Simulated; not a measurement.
# Eu2LuTaO6 (Fm-3m): the equilibrium volume

Aim: the volume at which the pressure of Eu2LuTaO6 (Fm-3m) vanishes.

Method: DFT PBEsol, scalar-relativistic, plane waves, PAW.

### 1 Starting point

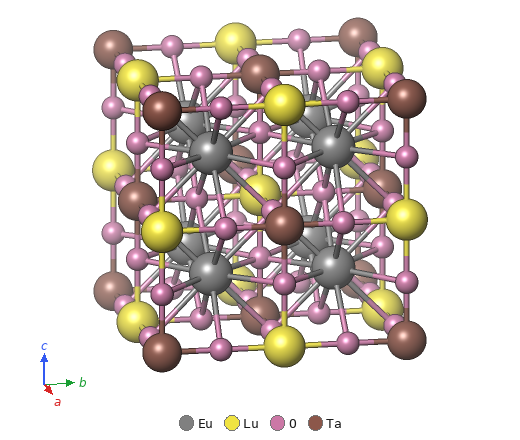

The starting structure, seen slightly off an axis (europium grey, lutetium yellow, oxygen pink, tantalum brown). Atoms on the faces are drawn again on the opposite ones. The cell drawn here is the conventional one.

Structure file:

```cif
data_structure
_symmetry_space_group_name_H-M 'Fm-3m'
_symmetry_Int_Tables_number 225
_cell_length_a 8.3245
_cell_length_b 8.3245
_cell_length_c 8.3245
_cell_angle_alpha 90.000
_cell_angle_beta 90.000
_cell_angle_gamma 90.000
_cell_volume 576.87
loop_
_atom_site_label
_atom_site_type_symbol
_atom_site_symmetry_multiplicity
_atom_site_Wyckoff_symbol
_atom_site_fract_x
_atom_site_fract_y
_atom_site_fract_z
_atom_site_occupancy
Eu1 Eu 8 c 0.25000 0.75000 0.75000 1
Lu1 Lu 4 b 0.50000 0.00000 0.00000 1
O1 O 24 e 0.24045 0.00000 0.00000 1
Ta1 Ta 4 a 0.00000 0.00000 0.00000 1
```

Starting moments: Eu 7.00 μB.

### 2 At the starting volume (PBEsol, 4×4×4 mesh)

The input, input.yaml:

```yaml
crystal:
  lattice:
    - [0.0, 4.162264, 4.162264]
    - [4.162264, 0.0, 4.162264]
    - [4.162264, 4.162264, 0.0]
  atoms:
    - { symbol: Eu, position: [0.25, 0.25, 0.25], spin: 7.0 }
    - { symbol: Eu, position: [0.75, 0.75, 0.75], spin: 7.0 }
    - { symbol: Lu, position: [0.5, 0.5, 0.5] }
    - { symbol: O, position: [0.759551, 0.240449, 0.240449] }
    - { symbol: O, position: [0.240449, 0.759551, 0.759551] }
    - { symbol: O, position: [0.240449, 0.759551, 0.240449] }
    - { symbol: O, position: [0.759551, 0.240449, 0.759551] }
    - { symbol: O, position: [0.240449, 0.240449, 0.759551] }
    - { symbol: O, position: [0.759551, 0.759551, 0.240449] }
    - { symbol: Ta, position: [0.0, 0.0, 0.0] }
basis:
  ecutwfc: 420
kpoints:
  mp_grid: { grid: [4, 4, 4] }
hamiltonian:
  xc: pbesol
scf:
  occupations: { method: gaussian, width: 0.1 }
  lower_state_search: "off"
output:
  forces: true
  stress: true
  eigenvalues: true
  populations: true
  hubbard: { sites: [{ species: Eu, l: f }] }
magnetization:
  spin_polarized: true
```

Run with:

```sh
$ dft run input.yaml --threads 8 --pin off --max-ram 14336MiB --backend cpu --events-out ev --progress --plain --runs-dir out
```

The log of the run:

```text
Warning: RAYON_NUM_THREADS=8 ignored (pool sized by the plan → 8); use --threads N
Eu: projections on atomic orbitals take those of the free atom [Kr 4d10] 4f7 5s2 5p6 5d0 6s2, of charge +0.00 (hamiltonian.pseudopotentials.projection_atoms); the dataset's partial waves leave at most 1.0e-3 of an orbital's norm unspanned inside its sphere
Lu: projections on atomic orbitals take those of the free atom [Kr 4d10] 4f14 5s2 5p6 5d1 6s2, of charge +0.00 (hamiltonian.pseudopotentials.projection_atoms); the dataset's partial waves leave at most 5.1e-5 of an orbital's norm unspanned inside its sphere
Engine: dft, x86_64-unknown-linux-gnu
Pseudopotentials: kind: paw
Pseudopotential: Eu, paw, valence charge 17, recommended cutoff 420 eV (normal), Eu.paw
Pseudopotential: Lu, paw, valence charge 25, recommended cutoff 420 eV (normal), Lu.paw
Pseudopotential: O, paw, valence charge 6, recommended cutoff 420 eV (normal), O.paw
Pseudopotential: Ta, paw, valence charge 13, recommended cutoff 420 eV (normal), Ta.paw
Functional definition: PBEsol
  exchange = pbesol_x
  correlation = pbesol_c
Crystal: 10 atoms, lattice volume = 144.218 Å³
Basis set: ecut = 420 eV, 2741 PW (Γ), exchange–correlation on 80×80×80 points (8 copies of the dense FFT grid, shifted against one another)
Bands: 74, of which v1, the nominal top of the filled ones, is band 54 counted from 1 (53 counted from 0)
Symmetry: 48 space group operations
Space group: Fm-3m (ITA 225), of the structure as read, at distance tolerance 5.2e-5 Å
Magnetic group: BNS 225.116 (UNI 1618), of the structure as read, at distance tolerance 5.2e-5 Å
k-points: 8 of 64
Non-local potential: Eu, projectors of the file, l = 0: 3, l = 1: 2, l = 2: 2, l = 3: 3
Non-local potential: Lu, projectors of the file, l = 0: 3, l = 1: 2, l = 2: 2, l = 3: 3
Non-local potential: O, projectors of the file, l = 0: 2, l = 1: 2, l = 2: 1
Non-local potential: Ta, projectors of the file, l = 0: 3, l = 1: 2, l = 2: 2, l = 3: 1
PAW form: soft (Blöchl's): semilocal exchange-correlation on the pseudo side does not see the compensation charge
PAW frozen core: Eu, regenerated for the run's functional, and the local potential with it (the file was generated under x = pbe(κ = 0.804, μ = 0.2195149727645171), c = pbe(β = 0.06672455060314922))
PAW frozen core: Lu, regenerated for the run's functional, and the local potential with it (the file was generated under x = pbe(κ = 0.804, μ = 0.2195149727645171), c = pbe(β = 0.06672455060314922))
PAW frozen core: O, regenerated for the run's functional, and the local potential with it (the file was generated under x = pbe(κ = 0.804, μ = 0.2195149727645171), c = pbe(β = 0.06672455060314922))
PAW frozen core: Ta, regenerated for the run's functional, and the local potential with it (the file was generated under x = pbe(κ = 0.804, μ = 0.2195149727645171), c = pbe(β = 0.06672455060314922))
PAW one-centre angular grid: Eu, 590 points (default); XC on 64 Gauss nodes
PAW one-centre angular grid: Lu, 590 points (default); XC on 64 Gauss nodes
PAW one-centre angular grid: O, 110 points (default); XC on 64 Gauss nodes
PAW one-centre angular grid: Ta, 590 points (default); XC on 64 Gauss nodes
Initial density: superposition of atomic densities (chi_scale 0.1, normalization cell, long waves kept (reshape's long-wave potential 0.02 eV rms))
Starting moments: Σ|m| = 14 μB on 2 of 10 sites
Initial wavefunctions: pseudopotential atomic-orbital guess
Functional: x = pbesol(κ = 0.804, μ = 0.12345679012345678), c = pbesol(β = 0.046)
SCF iter   1: F=—  HF=-45136.378957 eV  |F-HF|=—  |Δ(HF+E_count)|=         —  Δρ=2.06e-1 (↑1.49e-1 ↓2.06e-1)  dr2=2.67e2  dr2_m=9.35e0  M=8.130 μB ∫|m|=8.965 μB  β_m=0.30  ethr=3.10e-3  ⟨swp⟩=5.4  Hψ=4964  notcnv=0
preconditioner: auto → Kerker (q_TF=auto, 2.600 Å⁻¹)  [metal: Δε(μ)=0.003 eV  Ē_g=13.014 eV  σ=0.100 eV  W_gap=0.02  n_scr=50 (ndim 8)  ℏωp=29.0 eV  f_vac=0.000  D(μ)=60.99/eV (n_scr^D=1638)]
spin=Collinear: Kerker preconditioning applied to the charge; magnetization (m = ρ↑ − ρ↓) channel mixes plain (no charge-response kernel on spin).
SCF iter   2: F=—  HF=-45142.916702 eV  |F-HF|=—  |Δ(HF+E_count)|=    6.54e0  Δρ=2.93e-1 (↑2.93e-1 ↓1.47e-1)  dr2=2.31e2  dr2_m=1.14e1  M=9.862 μB ∫|m|=9.863 μB  β_m=0.30  ethr=3.10e-3  ⟨swp⟩=5.1  Hψ=3383  notcnv=0  defer=133
SCF iter   3: F=—  HF=-45128.564895 eV  |F-HF|=—  |Δ(HF+E_count)|=    1.44e1  Δρ=2.07e-1 (↑2.07e-1 ↓1.59e-1)  dr2=9.61e0  dr2_m=4.31e1  M=13.994 μB ∫|m|=14.186 μB  β_m=1.00  ethr=3.10e-3  ⟨swp⟩=4.9  Hψ=2987  notcnv=0  defer=104
SCF iter   4: F=—  HF=-45119.951156 eV  |F-HF|=—  |Δ(HF+E_count)|=    8.61e0  Δρ=3.80e-2 (↑3.80e-2 ↓2.32e-2)  dr2=1.07e1  dr2_m=1.55e-1  M=13.042 μB ∫|m|=13.213 μB  β_m=0.30  ethr=3.10e-3  ⟨swp⟩=4.5  Hψ=2917  notcnv=0  defer=131
SCF iter   5: F=—  HF=-45122.566772 eV  |F-HF|=—  |Δ(HF+E_count)|=    2.62e0  Δρ=2.02e-2 (↑2.02e-2 ↓1.75e-2)  dr2=1.44e0  dr2_m=3.22e-1  M=13.870 μB ∫|m|=14.055 μB  β_m=1.00  ethr=3.10e-3  ⟨swp⟩=4.2  Hψ=2761  notcnv=0  defer=126
SCF iter   6: F=—  HF=-45124.675682 eV  |F-HF|=—  |Δ(HF+E_count)|=    2.11e0  Δρ=8.14e-3 (↑8.14e-3 ↓7.94e-3)  dr2=2.72e-1  dr2_m=6.68e-3  M=13.999 μB ∫|m|=14.196 μB  β_m=1.00  ethr=1.33e-3  ⟨swp⟩=4.5  Hψ=3178  notcnv=0  defer=130
SCF iter   7: F=—  HF=-45126.057970 eV  |F-HF|=—  |Δ(HF+E_count)|=    1.38e0  Δρ=8.41e-3 (↑8.41e-3 ↓4.67e-3)  dr2=1.62e-1  dr2_m=1.49e-2  M=14.000 μB ∫|m|=14.213 μB  β_m=0.30  ethr=2.52e-4  ⟨swp⟩=3.7  Hψ=2810  notcnv=0  defer=132
Mixer restart at iter 7: flushing history
spin-set hold released at iteration 7 (site moments contracting): the magnetisation degrees of freedom join the quasi-Newton model from the next iteration; the mixer history was flushed
SCF iter   8: F=—  HF=-45126.982851 eV  |F-HF|=—  |Δ(HF+E_count)|=   9.25e-1  Δρ=3.96e-3 (↑3.96e-3 ↓3.92e-3)  dr2=6.80e-2  dr2_m=9.22e-4  M=14.000 μB ∫|m|=14.200 μB  β_m=0.57  ethr=1.50e-4  ⟨swp⟩=3.8  Hψ=2397  notcnv=0  defer=132
SCF iter   9: F=—  HF=-45127.809935 eV  |F-HF|=—  |Δ(HF+E_count)|=   8.27e-1  Δρ=3.30e-3 (↑3.30e-3 ↓1.83e-3)  dr2=3.06e-2  dr2_m=1.64e-3  M=14.000 μB ∫|m|=14.195 μB  β_m=0.51  ethr=6.30e-5  ⟨swp⟩=4.0  Hψ=2634  notcnv=0  defer=136
SCF iter  10: F=—  HF=-45127.812157 eV  |F-HF|=—  |Δ(HF+E_count)|=   2.22e-3  Δρ=2.50e-3 (↑2.50e-3 ↓1.12e-3)  dr2=9.65e-3  dr2_m=3.49e-3  M=14.000 μB ∫|m|=14.185 μB  β_m=0.76  ethr=2.83e-5  ⟨swp⟩=4.5  Hψ=2251  notcnv=0  defer=141
SCF iter  11: F=—  HF=-45127.812957 eV  |F-HF|=—  |Δ(HF+E_count)|=   7.99e-4  Δρ=5.27e-4 (↑5.27e-4 ↓4.78e-4)  dr2=2.30e-3  dr2_m=9.72e-5  M=14.000 μB ∫|m|=14.190 μB  β_m=0.88  ethr=8.94e-6  ⟨swp⟩=2.3  Hψ=2269  notcnv=0  defer=139
SCF iter  12: F=—  HF=-45127.812997 eV  |F-HF|=—  |Δ(HF+E_count)|=   4.06e-5  Δρ=2.86e-4 (↑2.86e-4 ↓2.45e-4)  dr2=6.62e-4  dr2_m=8.65e-6  M=14.000 μB ∫|m|=14.191 μB  β_m=0.94  ethr=2.13e-6  ⟨swp⟩=2.1  Hψ=1713  notcnv=0  defer=139
SCF iter  13: F=—  HF=-45127.813039 eV  |F-HF|=—  |Δ(HF+E_count)|=   4.15e-5  Δρ=2.68e-4 (↑2.68e-4 ↓2.55e-4)  dr2=3.57e-4  dr2_m=1.46e-6  M=14.000 μB ∫|m|=14.192 μB  β_m=0.78  ethr=6.13e-7  ⟨swp⟩=3.2  Hψ=2321  notcnv=0  defer=139
SCF iter  14: F=—  HF=-45127.812939 eV  |F-HF|=—  |Δ(HF+E_count)|=   1.00e-4  Δρ=1.16e-4 (↑1.12e-4 ↓1.16e-4)  dr2=4.56e-5  dr2_m=6.35e-8  M=14.000 μB ∫|m|=14.192 μB  β_m=0.65  ethr=3.30e-7  ⟨swp⟩=3.0  Hψ=1966  notcnv=0  defer=139
SCF iter  15: F=—  HF=-45127.812976 eV  |F-HF|=—  |Δ(HF+E_count)|=   3.78e-5  Δρ=2.40e-5 (↑2.40e-5 ↓2.37e-5)  dr2=3.33e-6  dr2_m=4.97e-8  M=14.000 μB ∫|m|=14.192 μB  β_m=0.72  ethr=4.23e-8  ⟨swp⟩=3.0  Hψ=2414  notcnv=0  defer=139
SCF iter  16: F=—  HF=-45127.812975 eV  |F-HF|=—  |Δ(HF+E_count)|=   1.75e-6  Δρ=9.33e-6 (↑8.78e-6 ↓9.33e-6)  dr2=4.75e-7  dr2_m=9.30e-9  M=14.000 μB ∫|m|=14.192 μB  β_m=0.83  ethr=3.08e-9  ⟨swp⟩=3.0  Hψ=2281  notcnv=0  defer=139
iter 17 met the thresholds in force, and the SCF goes on: an eigenvalue changes by 1.06 meV, over its tolerance of 0.50 meV (output.eigenvalues, Limitations)
SCF iter  17: F=-45127.812975 eV  HF=-45127.812975 eV  |F-HF|=7.49e-8  |Δ(HF+E_count)|=   1.31e-7  Δρ=8.43e-6 (↑8.43e-6 ↓1.46e-6)  dr2=8.68e-8  dr2_m=2.52e-8  M=14.000 μB ∫|m|=14.192 μB  β_m=0.90  ethr=9.26e-11  ⟨swp⟩=15.7  Hψ=8943  notcnv=0
SCF iter  18: F=-45127.812975 eV  HF=-45127.812975 eV  |F-HF|=2.75e-9  |Δ(HF+E_count)|=   9.33e-9  Δρ=7.21e-7 (↑7.09e-7 ↓7.21e-7)  dr2=3.11e-9  dr2_m=4.03e-11  M=14.000 μB ∫|m|=14.192 μB  ethr=8.04e-11  ⟨swp⟩=3.8  Hψ=4746  notcnv=0
SCF 1 converged in 18 iterations: F = -45127.812975 eV  dr2 = 3.11e-9
SCF converged after 18 iterations
an eigenvalue changed by more than its tolerance at an iteration that met the thresholds in force, so the SCF went on 1 time: the last check found none over its tolerance
Magnetization: 14.0000 μB (61.0000 up, 47.0000 down)
Absolute magnetization: 14.1921 μB (∫|ρ↑−ρ↓|, with the PAW one-centre terms)
Spin contamination: 0.0133 ħ² per cell (⟨S²⟩ above its minimum at these occupations)
Per-site moments (μB) at R_I (Å): [(6.833262197624016, 1.2144985151310252), (6.833262197624014, 1.2144985151310252), (0.006460215530019743, 0.8912638213578), (-0.015703179862376914, 0.8256700786422001), (-0.015703179862377202, 0.8256700786422001), (-0.01570317986237838, 0.8256700786422001), (-0.01570317986237786, 0.8256700786422001), (-0.015703179862377608, 0.8256700786422001), (-0.01570317986237722, 0.8256700786422001), (0.028165818865375593, 0.8256700786422001)]
Free energy (F): -45127.812975 eV
Harris-Foulkes:  -45127.812975 eV  (|F-HF|=2.75e-9)
Internal energy: -45127.811667 eV  (E = F + TS)
E sigma→0 (E₀):  -45127.812321 eV
Entropy (-TS):   -0.001308 eV (-0.131 meV/atom)
Fermi energy:    13.829030 eV
--- Per-component energies (eV) ---
  E_band       = -16.896713
  E_kinetic    = 2527.498581
  E_local      = -13172.117796  (includes V_loc(G=0)·N_el)
  E_nonlocal   = 1857.139930
  E_hartree    = 5318.305849
  E_xc         = -1221.486975
  E_vxc        = -1425.797524  (∫ρ·V_xc dr)
  E_paw        = -29025.293276  (= ΣΔE_a)
  E_vpaw       = -440.245156  (= ΣTr[D̂ρ^β])
  E_aug_tail   = 0.014575  (compensation charges beyond the density's cutoff)
  E_ewald      = -11414.663759
  E_core_change = 2.791204  (= ΣΔE_core)
  E_smearing   = -0.001308  (= −TS)
  E_closure    = -0.000000  (closes the sum)
  Σ components = -45127.812975   (vs F -45127.812975, Δ=0.00e0)
--- Forces (eV/Å), atoms counted from 1 ---
  atom   1  Eu     0.00000000     0.00000000    -0.00000000
  atom   2  Eu     0.00000000    -0.00000000     0.00000000
  atom   3  Lu     0.00000000     0.00000000     0.00000000
  atom   4  O     -0.42606572    -0.00000000     0.00000000
  atom   5  O      0.42606572     0.00000000     0.00000000
  atom   6  O      0.00000000    -0.42606572    -0.00000000
  atom   7  O     -0.00000000     0.42606572    -0.00000000
  atom   8  O      0.00000000     0.00000000    -0.42606572
  atom   9  O     -0.00000000     0.00000000     0.42606572
  atom  10  Ta    -0.00000000    -0.00000000    -0.00000000
  max |Σ_I F_I| component: 2.23e-16 eV/Å
--- Stress (GPa, compression-positive) ---
       -6.326875      -0.000000      -0.000000
       -0.000000      -6.326875      -0.000000
       -0.000000       0.000000      -6.326875
  P = ⅓ Tr σ = -6.3269 GPa (-63.269 kbar)
--- Band table (eV; the first three rows and the last of 16) ---
  k-point 0 ↑: bands = ["-56.3107", "-41.8209", "-27.9301", "-27.9151", "-22.9218", "-22.9218", "-22.9218", "-12.9163", "-12.9163", "-12.9163", "-6.8302", "-6.8302", "-6.8302", "-6.7071", "-6.7071", "-6.7071", "-6.2454", "-5.5401", "-5.5401", "-4.6946", "-4.6946", "-4.6946", "6.1832", "6.7134", "6.7134", "7.0058", "7.0058", "7.0058", "8.5473", "8.5473", "8.5473", "9.1377", "9.1377", "9.1377", "9.1526", "9.1526", "9.1526", "9.5015", "9.9594", "9.9594", "9.9594", "10.5619", "10.5619", "10.5619", "10.7257", "10.7257", "10.7257", "13.4878", "13.4878", "13.4878", "13.5318", "13.5632", "13.5986", "13.5986", "13.5986", "13.6316", "13.6316", "13.6316", "13.6512", "13.6512", "13.6512", "13.9298", "13.9298", "13.9298", "14.4934", "14.7487", "14.7487", "15.9731", "15.9731", "15.9731", "17.5571", "17.5571", "17.5571", "18.2426"]
  k-point 1 ↑: bands = ["-56.3107", "-41.8208", "-27.9280", "-27.9173", "-22.9218", "-22.9218", "-22.9217", "-12.9214", "-12.9190", "-12.9190", "-6.9319", "-6.8696", "-6.8265", "-6.8265", "-6.7495", "-6.7495", "-5.8077", "-5.3896", "-5.3896", "-4.8321", "-4.7952", "-4.7952", "6.5808", "6.9457", "6.9889", "6.9889", "7.1389", "7.1389", "8.0327", "8.4438", "8.4438", "8.8656", "8.8656", "8.9389", "9.1770", "9.1770", "9.2159", "9.5025", "9.6907", "9.6907", "9.9464", "10.1449", "10.1696", "10.1696", "10.4706", "10.4757", "10.4757", "13.4665", "13.4921", "13.4921", "13.5164", "13.5445", "13.5543", "13.5543", "13.5708", "13.5708", "13.5783", "13.5794", "13.5794", "13.6344", "13.6483", "14.4865", "14.4865", "14.5556", "15.3985", "15.5091", "15.5091", "16.1758", "16.3459", "16.3459", "17.5088", "17.5088", "17.5869", "18.0096"]
  k-point 2 ↑: bands = ["-56.3107", "-41.8208", "-27.9228", "-27.9227", "-22.9218", "-22.9218", "-22.9215", "-12.9267", "-12.9217", "-12.9217", "-6.9941", "-6.9522", "-6.8142", "-6.8142", "-6.7953", "-6.7953", "-5.3698", "-5.1405", "-5.1405", "-5.0858", "-4.9994", "-4.9994", "6.8580", "7.3338", "7.3338", "7.3687", "7.4233", "7.4233", "7.5043", "8.1639", "8.1639", "8.3311", "8.4595", "8.4595", "9.2974", "9.2974", "9.3110", "9.5028", "9.6010", "9.6010", "9.6920", "9.6920", "9.7641", "9.9230", "10.2551", "10.2551", "10.3732", "13.4935", "13.4999", "13.5001", "13.5001", "13.5162", "13.5162", "13.5422", "13.5422", "13.5450", "13.5450", "13.5450", "13.5473", "13.6400", "13.6425", "15.0261", "15.0261", "15.2045", "16.1472", "16.1472", "16.2998", "16.4016", "16.9345", "16.9345", "17.2390", "17.2390", "17.7663", "17.7663"]
  k-point 7 ↓: bands = ["-56.2843", "-41.8147", "-24.8170", "-24.8170", "-22.8854", "-22.8847", "-22.8847", "-12.9147", "-12.9075", "-12.9075", "-6.2229", "-6.0083", "-5.3724", "-5.3328", "-5.0564", "-5.0564", "-4.3557", "-4.3530", "-4.0866", "-4.0866", "-4.0465", "-3.9702", "6.3694", "6.6560", "6.9276", "6.9276", "7.3834", "7.7229", "8.0456", "8.3265", "8.3265", "8.8193", "8.8193", "8.9565", "8.9858", "9.0943", "9.1543", "9.1543", "9.5076", "9.6382", "9.6382", "9.8194", "9.9892", "10.1150", "10.1150", "10.3620", "10.3620", "15.1513", "15.1513", "15.8517", "17.3362", "17.3362", "17.5433", "17.6368", "17.6937", "17.6937", "17.7051", "17.9721", "18.0043", "18.0043", "18.0311", "18.1935", "18.2268", "18.2312", "18.2344", "18.2429", "18.2429", "18.2766", "18.2819", "18.3562", "18.3562", "18.5491", "18.5491", "18.6795"]
--- Löwdin populations: 10 sites ---
  site symbol       q [e]    m [muB]
     0     Eu     16.2368     6.9897
     1     Eu     16.2368     6.9897
     2     Lu     24.1713     0.0320
     3      O      6.6224    -0.0150
     4      O      6.6224    -0.0150
     5      O      6.6224    -0.0150
     6      O      6.6224    -0.0150
     7      O      6.6224    -0.0150
     8      O      6.6224    -0.0150
     9     Ta     11.3453     0.0695
  spilling = 0.002548 (of n_electrons = 108.000000)
--- Occupation matrices: 2 shells (Löwdin-built; ε = 2.00e-2, provisional) ---
  Eu0 f_4F: site group Td (-43m)
  Eu0 f_4F up     Tr n = 6.9367  λ = 0.965 0.994 0.994 0.994 0.996 0.996 0.996  [xyz 1.00 (A2u 1.00) A1(1.00) | 6× z3 0.17 (T1u 0.50) T1(0.50)]
  Eu0 f_4F dn     Tr n = 0.0295  λ = 0.002 0.002 0.002 0.003 0.006 0.006 0.006  [7× z3 0.14 (T1u 0.43) T1(0.43)]
  Eu1 f_4F: site group Td (-43m)
  Eu1 f_4F up     Tr n = 6.9367  λ = 0.965 0.994 0.994 0.994 0.996 0.996 0.996  [xyz 1.00 (A2u 1.00) A1(1.00) | 6× z3 0.17 (T1u 0.50) T1(0.50)]
  Eu1 f_4F dn     Tr n = 0.0295  λ = 0.002 0.002 0.002 0.003 0.006 0.006 0.006  [7× z3 0.14 (T1u 0.43) T1(0.43)]
  Tr n, λ and their labels are of the run-group-symmetrised matrices; stabiliser: 48 of 96 elements of G0×{1,Θ} (closed), max defect 3.8e-15 at τ = 4.2e-3
```

It took 7.6 s on 8 threads of Intel Xeon Platinum 8259CL at 2.50GHz (Skylake/Cascade Lake), shared host; peak memory 0.87 GiB.

Read off: volume 14.422 Å³/atom, pressure -6.33 GPa, mesh gap 0.28 eV, spin moments in the atoms' spheres Eu 6.83 μB.

[end of part 1 of 2]
